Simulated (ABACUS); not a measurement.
## A series of single points on ThAs

System: ThAs (Fm-3m, 2 atoms in the cell).
Method: Kohn-Sham DFT of a periodic cell, PBE, PseudoDojo NC SR 0.4.1 PBE standard, unnamed-code NC actinides, no spin polarisation (ABACUS 3.10.1).

The 6 runs differ only in the geometry, by an even scaling of the cell at fixed fractional positions. The structure derives from an entry of the Crystallography Open Database.

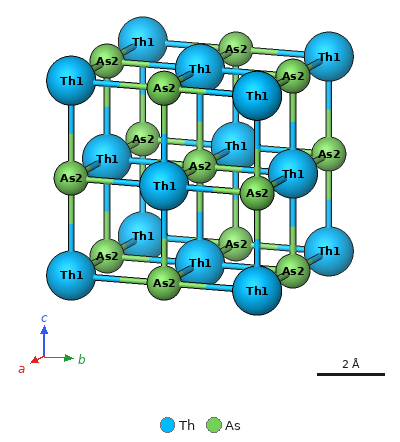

Figure 1. The structure of run 4 (ball-and-stick view of the cell 4 times as large as that of the calculation, set on its symmetry axes, seen slightly off an axis; atoms are numbered from 1 in the order of the input).

### Input of run 4
```
INPUT_PARAMETERS
suffix              ThAs
calculation         scf
basis_type          pw
pseudo_dir          ./
symmetry            1
dft_functional      pbe
ecutwfc             84
pseudo_rcut         10
nspin               1
nbands              23
ks_solver           dav
smearing_method     fd
smearing_sigma      0.00367493
scf_thr             1e-08
scf_nmax            100
mixing_type         broyden
mixing_beta         0.7
cal_force           1
cal_stress          1
kpar                4
```

### File STRU of run 4
```
ATOMIC_SPECIES
Th 232.0377 Th.upf
As 74.9216 As.upf

LATTICE_CONSTANT
1.8897261246

LATTICE_VECTORS
0.0000000000 3.0057754107 3.0057754107
3.0057754107 0.0000000000 3.0057754107
3.0057754107 3.0057754107 0.0000000000

ATOMIC_POSITIONS
Direct

Th
0.0
1
0.0000000000 0.0000000000 0.0000000000 1 1 1

As
0.0
1
0.5000000000 0.5000000000 0.5000000000 1 1 1
```

### File KPT of run 4
```
K_POINTS
0
Gamma
8 8 8 0 0 0
```

Command:
```bash
OMP_NUM_THREADS=1 mpirun -np 4 abacus > log
```

Lattice vectors (Å) and fractional positions of run 4:
```
   0.000000    3.005775    3.005775
   3.005775    0.000000    3.005775
   3.005775    3.005775    0.000000
Th  0.000000  0.000000  0.000000
As  0.500000  0.500000  0.500000
```

Run 2 differs from it as follows:
```diff
-0.0000000000 3.0057754107 3.0057754107
-3.0057754107 0.0000000000 3.0057754107
-3.0057754107 3.0057754107 0.0000000000
+0.0000000000 2.9659591277 2.9659591277
+2.9659591277 0.0000000000 2.9659591277
+2.9659591277 2.9659591277 0.0000000000
```

### Results, with one run withheld

| run | volume per atom (Å³) | free energy per atom, from the lowest run given (meV) | pressure (GPa) |
| --- | --- | --- | --- |
| 1 | 25.559 | 33.46 | 7.01 |
| 2 | 26.091 | ? | ? |
| 3 | 26.624 | 3.61 | 2.14 |
| 4 | 27.156 | 0.00 | 0.07 |
| 5 | 27.689 | 2.93 | −1.80 |
| 6 | 28.221 | 11.74 | −3.47 |

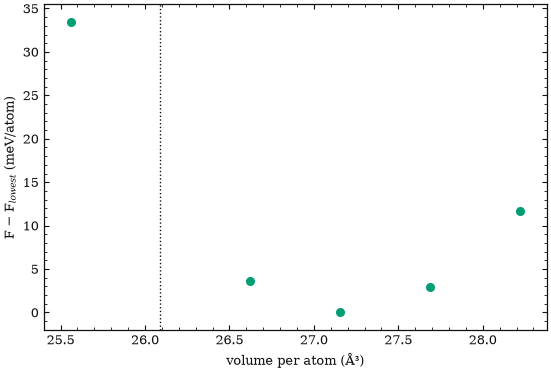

Figure 2. Free energy per atom of the runs given; the dotted line marks run 2.

Estimate the energy of run 2 from the others.

A cubic polynomial in V^(−2/3) (the Birch–Murnaghan form), fitted to the 5 runs given, misses them by under 0.01 meV per atom. With x = V^(−2/3) − 0.11105 Å⁻², it reads F = 0.26534 + 1298.6 x + 1.5622e+06 x² + 2.6576e+06 x³ (meV per atom). At run 2 it gives 14.51 meV per atom, and the run itself gives 14.49. The slope of the fit gives a pressure −dF/dV of 4.45 GPa there, and the run prints 4.44 GPa. The fit has its minimum at 27.175 Å³ per atom, where V d²F/dV² gives 100 GPa: the bulk modulus at this level, since symmetry fixes the shape and the positions.

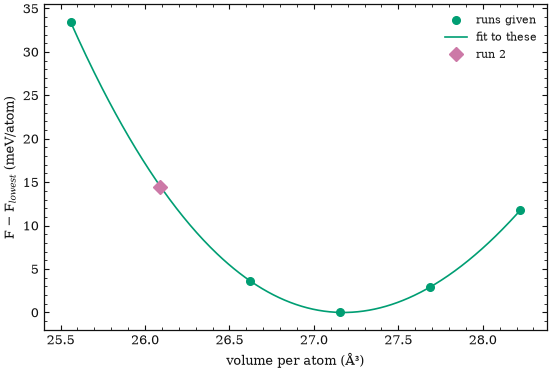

Figure 3. The fit and the withheld run.

### Some lines of the output (run 2)
```
[...]
                          Volume (Bohr^3) = 352.145
                             Volume (A^3) = 52.1825
 E_Fermi        1.2101640538         16.4651266459
 E_Fermi        1.1945140887         16.2521979474
 E_Fermi        1.2026724747         16.3631984841
 E_Fermi        1.2018254578         16.3516742280
 E_Fermi        1.2021818135         16.3565226959
 E_Fermi        1.2021584911         16.3562053785
 E_KS(sigma->0) -559.2085618835      -7608.4228120018
 E_Fermi        1.2021605455         16.3562333295
 final etot is -7608.4298871 eV
 EFERMI = 16.356233329 eV
 TOTAL-PRESSURE: 44.449990 KBAR
 !FINAL_ETOT_IS -7608.4298871101573241 eV
```

Notes: Spin–orbit coupling is left out, which matters for Th.

Cost: 6 timed runs behind this (PBE equation of state; inputs of 2 atoms) took 11 to 12 s of wall time each (median 12 s), on 4 MPI ranks of Intel Xeon 6975P-C (Granite Rapids). The hosts were shared with other jobs, which can slow a run.
